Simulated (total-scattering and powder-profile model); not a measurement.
# Pair distribution function of Ca₃Co₂O₆

Ca₃Co₂O₆ (space group R3̄c, No. 167); a = 9.043 Å and c = 10.409 Å (computed by DFT). The reduced pair distribution function G(r) below was computed from this structure for X-rays, with data up to Q = 22 Å⁻¹.

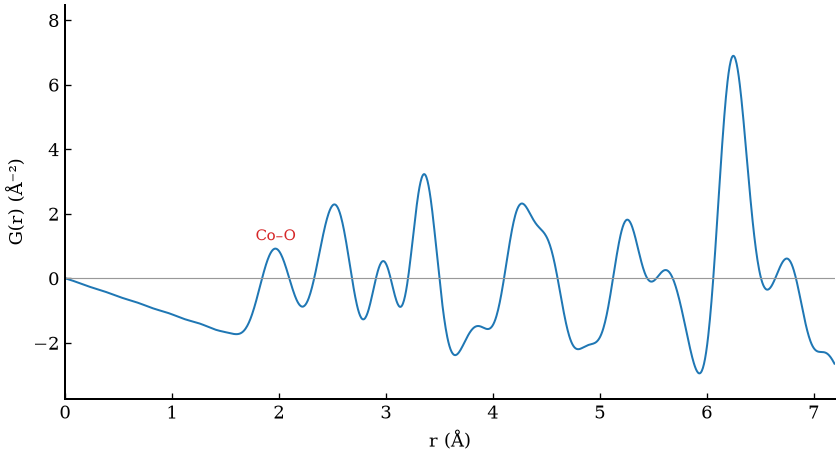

The first peak, at 1.97 Å, comes from Co–O pairs: in the structure Co has on average three O neighbours at 1.91 Å. Co–O pairs at 2.05 Å lie under the same peak or beside it. Next come Ca–O pairs at 2.34 Å. With X-rays a pair counts by the product of its electrons: Co–Co weighs 11 times as much as O–O. Below the first distance there are no pairs, so G(r) falls along −4πρ₀r, here with ρ₀ = 0.090 atoms/Å³; the ripples on that line and between the peaks come from the cut at Q = 22 Å⁻¹.
